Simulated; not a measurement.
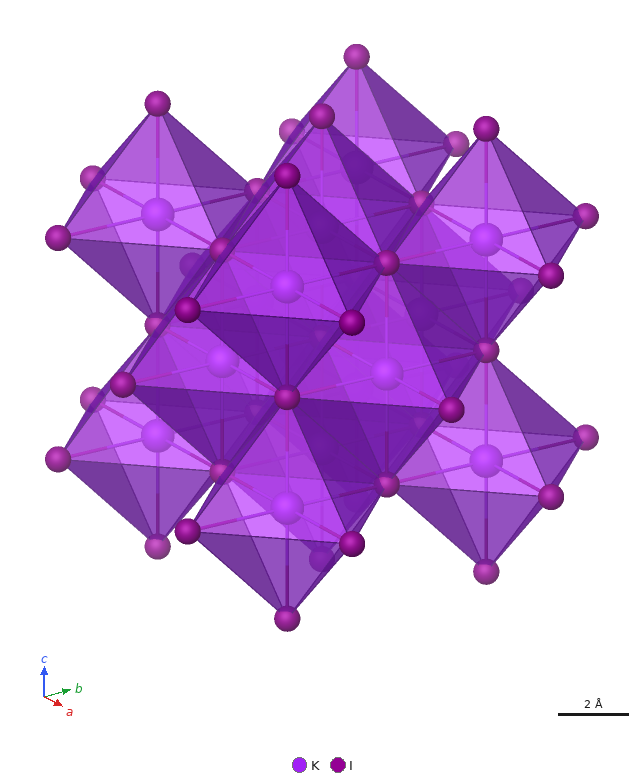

**Figure 1.** The starting structure (polyhedral view of the cell 4 times as large as that of the calculation, set on its symmetry axes, seen at an oblique angle; polyhedra are completed across the faces of the cell).

KI: geometry relaxation

The run: geometry relaxation of KI (Fm-3m, 2 atoms in the cell). Method and program: DFT LDA, scalar-relativistic, plane waves, PAW, no spin polarisation.

The structure derives from an entry of the Crystallography Open Database.

### Input
```yaml
crystal:
  lattice:
    - [0.0, 3.4114963119, 3.4114963119]
    - [3.4114963119, 0.0, 3.4114963119]
    - [3.4114963119, 3.4114963119, 0.0]
  atoms:
    - { symbol: K, position: [0.0, 0.0, 0.0] }
    - { symbol: I, position: [0.5, 0.5, 0.5] }
basis:
  ecutwfc: 420
kpoints:
  mp_grid: { grid: [6, 6, 6] }
hamiltonian:
  xc: lda
scf:
  occupations: { method: gaussian, width: 0.02 }
output:
  forces: true
  stress: true
  eigenvalues: true
  write_density: true
  write_potential: true
  elf: true
  volumetric_format: npy
relax:
  adjacent_minimum: "off"
  f_tol: 0.005
  max_steps: 80
  cell: { stress_tol: 0.05 }
```

Launched with:
```bash
dft run input.yaml --threads 2 --pin off --max-ram 5120MiB --backend cpu --events-out ev --progress --plain --runs-dir out
```

### The program's output
```
Engine: dft, x86_64-unknown-linux-gnu
Pseudopotentials: kind: paw
Pseudopotential: K, paw, valence charge 9, recommended cutoff 420 eV (normal), K.paw
Pseudopotential: I, paw, valence charge 17, recommended cutoff 420 eV (normal), I.paw
Functional definition: SPW92
  exchange = slater_x
  correlation = pw_c
Crystal: 2 atoms, lattice volume = 79.408 Å³
Basis set: ecut = 420 eV, 1471 PW (Γ)
Bands: 17, of which v1, the nominal top of the filled ones, is band 13 counted from 1 (12 counted from 0)
Symmetry: 48 space group operations
Space group: Fm-3m (ITA 225), of the structure as read, at distance tolerance 4.3e-5 Å
k-points: 16 of 216
Non-local potential: K, projectors of the file, l = 0: 3, l = 1: 2, l = 2: 2
Non-local potential: I, projectors of the file, l = 0: 2, l = 1: 2, l = 2: 2, l = 3: 2
PAW form: soft (Blöchl's): semilocal exchange-correlation on the pseudo side does not see the compensation charge
PAW frozen core: K, regenerated for the run's functional, and the local potential with it (the file was generated under x = pbe(κ = 0.804, μ = 0.2195149727645171), c = pbe(β = 0.06672455060314922))
PAW frozen core: I, regenerated for the run's functional, and the local potential with it (the file was generated under x = pbe(κ = 0.804, μ = 0.2195149727645171), c = pbe(β = 0.06672455060314922))
PAW one-centre angular grid: K, 110 points (default); XC on 64 Gauss nodes
PAW one-centre angular grid: I, 590 points (default); XC on 64 Gauss nodes
Initial density: superposition of atomic densities (neutral atoms: chi_scale 0, normalization atom), corrected by the library's trained network
Initial wavefunctions: pseudopotential atomic-orbital guess
Functional: x = slater, c = lda
SCF iter   1: F=—  HF=-8855.100037 eV  |F-HF|=—  |Δ(HF+E_count)|=         —  Δρ=4.66e-3  dr2=8.17e-3  ethr=1.77e-3  ⟨swp⟩=7.2  Hψ=1632  notcnv=0
preconditioner: auto → none  [insulator: Δε(μ)=3.851 eV  Ē_g=13.642 eV  σ=0.020 eV  W_gap=1.00  n_scr=14 (ndim 8)  ℏωp=15.6 eV  f_vac=0.104  D(μ)=0.00/eV (n_scr^D=0)  ε∞_Penn≈2.3]
SCF iter   2: F=—  HF=-8855.097334 eV  |F-HF|=—  |Δ(HF+E_count)|=   2.70e-3  Δρ=2.26e-3  dr2=1.55e-3  ethr=3.14e-5  ⟨swp⟩=2.4  Hψ=588  notcnv=0
SCF iter   3: F=—  HF=-8855.097153 eV  |F-HF|=—  |Δ(HF+E_count)|=   1.81e-4  Δρ=3.01e-4  dr2=8.32e-5  ethr=5.98e-6  ⟨swp⟩=2.1  Hψ=481  notcnv=0
SCF iter   4: F=—  HF=-8855.097120 eV  |F-HF|=—  |Δ(HF+E_count)|=   3.33e-5  Δρ=5.83e-5  dr2=5.01e-6  ethr=3.20e-7  ⟨swp⟩=2.0  Hψ=491  notcnv=0
iter 5 did not close the SCF: its close was put off for the readings that it lacked (scf_convergence_deferred on its scf_iter line)
SCF iter   5: F=-8855.097118 eV  HF=-8855.097118 eV  |F-HF|=3.43e-8  |Δ(HF+E_count)|=   1.39e-6  Δρ=1.18e-5  dr2=5.16e-8  ethr=1.93e-8  ⟨swp⟩=2.0  Hψ=335  notcnv=0
SCF iter   6: F=-8855.097118 eV  HF=-8855.097118 eV  |F-HF|=1.71e-10  |Δ(HF+E_count)|=   1.84e-8  Δρ=2.01e-6  dr2=9.25e-10  ethr=1.98e-10  ⟨swp⟩=6.9  Hψ=1912  notcnv=0
SCF 1 converged in 6 iterations: F = -8855.097118 eV  dr2 = 9.25e-10
  greatest PAW one-centre occupation: 1.000 electrons in one spin orbital (limit 2), on the I atom at site 1 (counted from 0), in its partial waves of l = 2
relax step   1: F+E_penalty+E_count = -8855.09711844 eV  Δ(F+E_penalty+E_count) = +0.000e0 eV  max|allowed force component| = 1.095e-28 eV/Å  Δτ_max = 0.0000 Å  P = -0.038 GPa  Ω = 79.408 Å³  (6 SCF iters, dr2 threshold 1.00e-7 eV, accepted)
Initial density: handed on by an earlier stage of this run
Initial wavefunctions: pseudopotential atomic-orbital guess (no wavefunctions were taken with the density)
iter 1 solved again at ethr=6.99e-7 eV; its pass at ethr=3.10e-3 eV (dr2=1.82e-4 eV) is discarded
SCF iter   1: F=—  HF=-8855.097121 eV  |F-HF|=—  |Δ(HF+E_count)|=         —  Δρ=2.33e-6  dr2=1.25e-9  ethr=6.99e-7  ⟨swp⟩=3.0  Hψ=2334  notcnv=0
eigensolver tolerance schedule: the retry pair's looser diagonalisation over-reported the residual by 145027.25 of it (diagonalisation noise at an unbounded share of the residual, at the tolerance the schedule requests for it); recorded, not acted on — ethr = c·dr2/N_el stays at c = 1.0e-1
preconditioner: auto → none  [insulator: Δε(μ)=3.863 eV  Ē_g=13.672 eV  σ=0.020 eV  W_gap=1.00  n_scr=14 (ndim 8)  ℏωp=15.6 eV  f_vac=0.081  D(μ)=0.00/eV (n_scr^D=0)  ε∞_Penn≈2.3]
SCF iter   2: F=—  HF=-8855.097118 eV  |F-HF|=—  |Δ(HF+E_count)|=   2.18e-6  Δρ=9.16e-7  dr2=6.91e-10  ethr=4.82e-12  ⟨swp⟩=3.5  Hψ=720  notcnv=0
SCF iter   3: F=—  HF=-8855.097118 eV  |F-HF|=—  |Δ(HF+E_count)|=  7.46e-11  Δρ=4.36e-7  dr2=6.33e-11  ethr=2.66e-12  ⟨swp⟩=2.0  Hψ=335  notcnv=0
SCF iter   4: F=-8855.097118 eV  HF=-8855.097118 eV  |F-HF|=1.82e-12  |Δ(HF+E_count)|=  3.82e-11  Δρ=1.08e-7  dr2=4.55e-12  ethr=1.00e-12  ⟨swp⟩=7.1  Hψ=1409  notcnv=0
SCF 2 converged in 4 iterations: F = -8855.097118 eV  dr2 = 4.55e-12
relax step   2: F+E_penalty+E_count = -8855.09711844 eV  Δ(F+E_penalty+E_count) = -6.003e-11 eV  max|allowed force component| = 1.517e-28 eV/Å  Δτ_max = 0.0000 Å  P = -0.038 GPa  Ω = 79.408 Å³  stress off target by 3.84e-2 GPa  SCF on the basis re-selected at this cell (its energy is not comparable with the rows above)  (4 SCF iters)
```

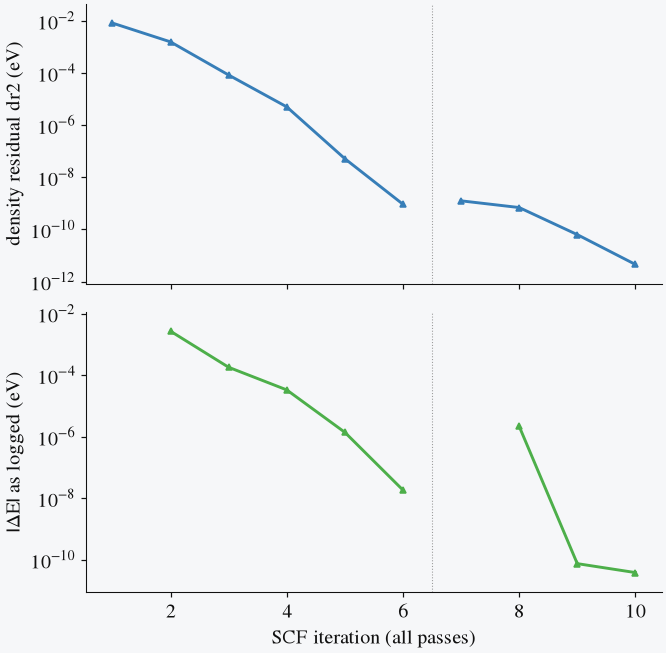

**Figure 2.** Convergence of the self-consistent field: density residual dr2 and size of the energy change against the SCF iteration. The dotted lines part the SCF passes of the relaxation: geometry steps, rejected trials and re-solves on a re-selected basis. The passes take 6 and 4 iterations.

```
basis re-selected at this cell: Δ(F+E_penalty+E_count) = -6.003e-11 eV, ΔP = -0.000 GPa vs the last step (what re-selecting the basis moved, of the pressure what is left beyond the Pulay correction that the steps carried, after the strain that the cell walked since its last selection, with what the two solves' SCF thresholds leave and, on support functions, any second-order correction that the steps lacked; it is no measure of the basis error at this ecutwfc). This SCF's stress stands 3.84e-2 GPa from its target on what of the cell is left free (relax.cell.stress_tol is 5.00e-2 GPa) and its largest allowed force component is 1.52e-28 eV/Å (relax.f_tol is 5.00e-3 eV/Å): within both
SCF converged after 4 iterations
Free energy (F): -8855.097118 eV
Harris-Foulkes:  -8855.097118 eV  (|F-HF|=1.82e-12)
Internal energy: -8855.097118 eV  (E = F + TS)
E sigma→0 (E₀):  -8855.097118 eV
Fermi energy:    4.810172 eV
--- Per-component energies (eV) ---
  E_band       = -505.322447
  E_kinetic    = 444.292804
  E_local      = -2713.784201  (includes V_loc(G=0)·N_el)
  E_nonlocal   = -69.614998
  E_hartree    = 1289.109297
  E_xc         = -260.704317
  E_vxc        = -292.777430  (∫ρ·V_xc dr)
  E_paw        = -5403.469363  (= ΣΔE_a)
  E_vpaw       = -451.657241  (= ΣTr[D̂ρ^β])
  E_aug_tail   = 0.000069  (compensation charges beyond the density's cutoff)
  E_ewald      = -2141.965124
  E_core_change = 1.038715  (= ΣΔE_core)
  E_smearing   = -0.000000  (= −TS)
  E_closure    = 0.000000  (closes the sum)
  Σ components = -8855.097118   (vs F -8855.097118, Δ=0.00e0)
--- Forces (eV/Å), atoms counted from 1 ---
  atom   1  K      0.00000000    -0.00000000     0.00000000
  atom   2  I     -0.00000000     0.00000000     0.00000000
  max |Σ_I F_I| component: 2.69e-28 eV/Å
--- Stress (GPa, compression-positive) ---
       -0.038393      -0.000000       0.000000
        0.000000      -0.038393       0.000000
        0.000000       0.000000      -0.038393
  P = ⅓ Tr σ = -0.0384 GPa (-0.384 kbar)
--- Band table (eV; the first three rows and the last of 16) ---
  k-point 0: bands = ["-39.9266", "-39.9266", "-39.9227", "-39.9227", "-39.9227", "-25.1513", "-8.8532", "-8.8532", "-8.8532", "-7.9116", "2.8787", "2.8787", "2.8787", "6.7415", "9.1180", "9.1180", "9.1180"]
  k-point 1: bands = ["-39.9266", "-39.9266", "-39.9228", "-39.9228", "-39.9228", "-25.1503", "-8.9528", "-8.8540", "-8.8540", "-7.7683", "2.3414", "2.7541", "2.7541", "7.4447", "9.0654", "9.4424", "9.4424"]
  k-point 2: bands = ["-39.9266", "-39.9266", "-39.9228", "-39.9227", "-39.9227", "-25.1482", "-9.1018", "-8.8556", "-8.8556", "-7.5280", "1.5541", "2.5282", "2.5282", "8.1001", "9.9320", "10.2473", "10.2473"]
  k-point 15: bands = ["-39.9267", "-39.9266", "-39.9228", "-39.9227", "-39.9227", "-25.1458", "-8.9484", "-8.9201", "-8.8963", "-7.6210", "1.8190", "2.1883", "2.1888", "8.2396", "9.3052", "10.2348", "11.3240"]
--- Relaxed structure (1 steps of the walk, 1 accepted, 1 SCFs on fresh bases) ---
  F+E_penalty+E_count = -8855.09711844 eV   max|allowed force component| = 1.517e-28 eV/Å   (the final SCF, on the basis selected at the relaxed cell)
  cell:  # Å, volume = 79.4081 Å³
    - [0.0, 3.4114963119, 3.4114963119]
    - [3.4114963119, 0.0, 3.4114963119]
    - [3.4114963119, 3.4114963119, 0.0]
  atoms:
    - { symbol: K, position: [0.0, 0.0, 0.0] }
    - { symbol: I, position: [0.5000000000000001, 0.5000000000000001, 0.5000000000000001] }
```

### Trajectory as extended XYZ (Å, eV, eV/Å), 2 frames, from step=1 to step=2
```
2
Lattice="0.0000 3.4115 3.4115 3.4115 0.0000 3.4115 3.4115 3.4115 0.0000" Properties=species:S:1:pos:R:3:forces:R:3 step=1 energy=-8855.09712 pressure_GPa=-0.04
K     0.0000    0.0000    0.0000    0.0000   0.0000   0.0000
I     3.4115    3.4115    3.4115    0.0000   0.0000   0.0000
2
Lattice="0.0000 3.4115 3.4115 3.4115 0.0000 3.4115 3.4115 3.4115 0.0000" Properties=species:S:1:pos:R:3:forces:R:3 step=2 energy=-8855.09712 pressure_GPa=-0.04
K     0.0000    0.0000    0.0000    0.0000   0.0000   0.0000
I     3.4115    3.4115    3.4115    0.0000   0.0000   0.0000
```

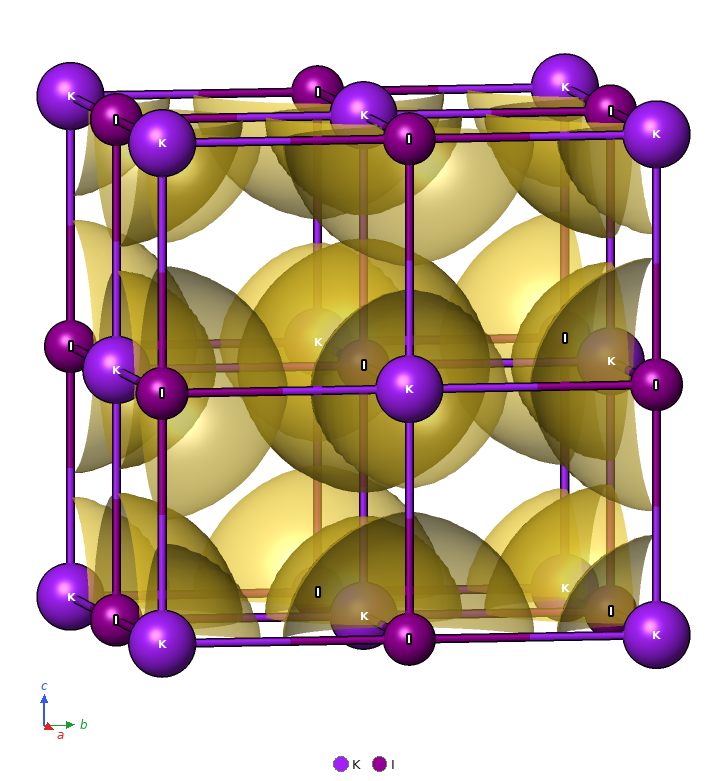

**Figure 3.** Isosurface of the valence electron density at 0.1 e/Å³ (yellow), seen at an oblique angle. Sticks mark near contacts. The outline is the cell set on symmetry axes. At this value the density breaks into separate islands; it holds about 90 % of the electrons treated as valence (semicore included). It is pinched off along the K–I (3.41 Å) contacts. On the grid the lowest density along these lines, outside the cores, is 0.08 e/Å³ (K–I, 3.41 Å). In a PAW calculation such maps are meaningful between the atoms, not at the nuclei.

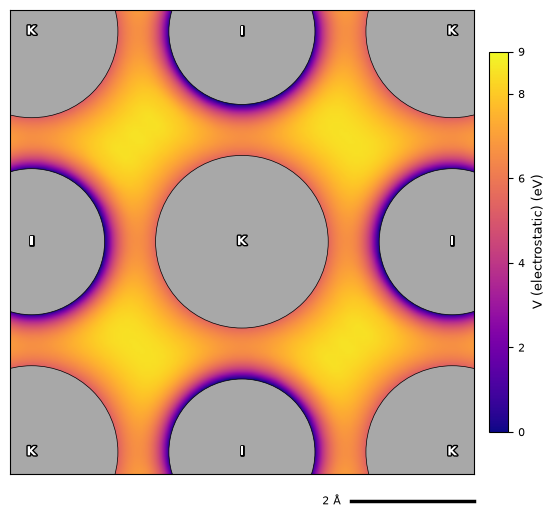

**Figure 4.** Electrostatic potential energy of an electron on the (010) plane of the conventional cell. Grey discs, where drawn, cover atomic cores. The section cuts through K and I sites. Outside the cores the potential energy rises away from the atoms and is highest about 2.4 Å from the nearest atoms; outside the discs it spans about 8 eV, and its zero is arbitrary.

### Results in brief

- outcome: converged
- space group (tolerance 0.01 Å): Fm-3m (225)
- electrons treated: 26
- free energy: −8855.0971 eV
- Fermi energy: 4.810 eV
- gap on the k-point mesh: 3.86 eV
- pressure: −0.04 GPa
- final volume: 79.41 Å³
- largest force (length of the vector) at the end: under 0.001 eV/Å
- final cell: a = 4.825 Å, b = 4.825 Å, c = 4.825 Å, α = 60.00°, β = 60.00°, γ = 60.00°
- hardware: 2 threads of Intel Xeon @ 2.50GHz (Skylake/Cascade Lake), 189 GiB of memory available, shared host
- wall time: 5.2 s (CPU time 7.4 s)
- peak memory: 0.35 GiB
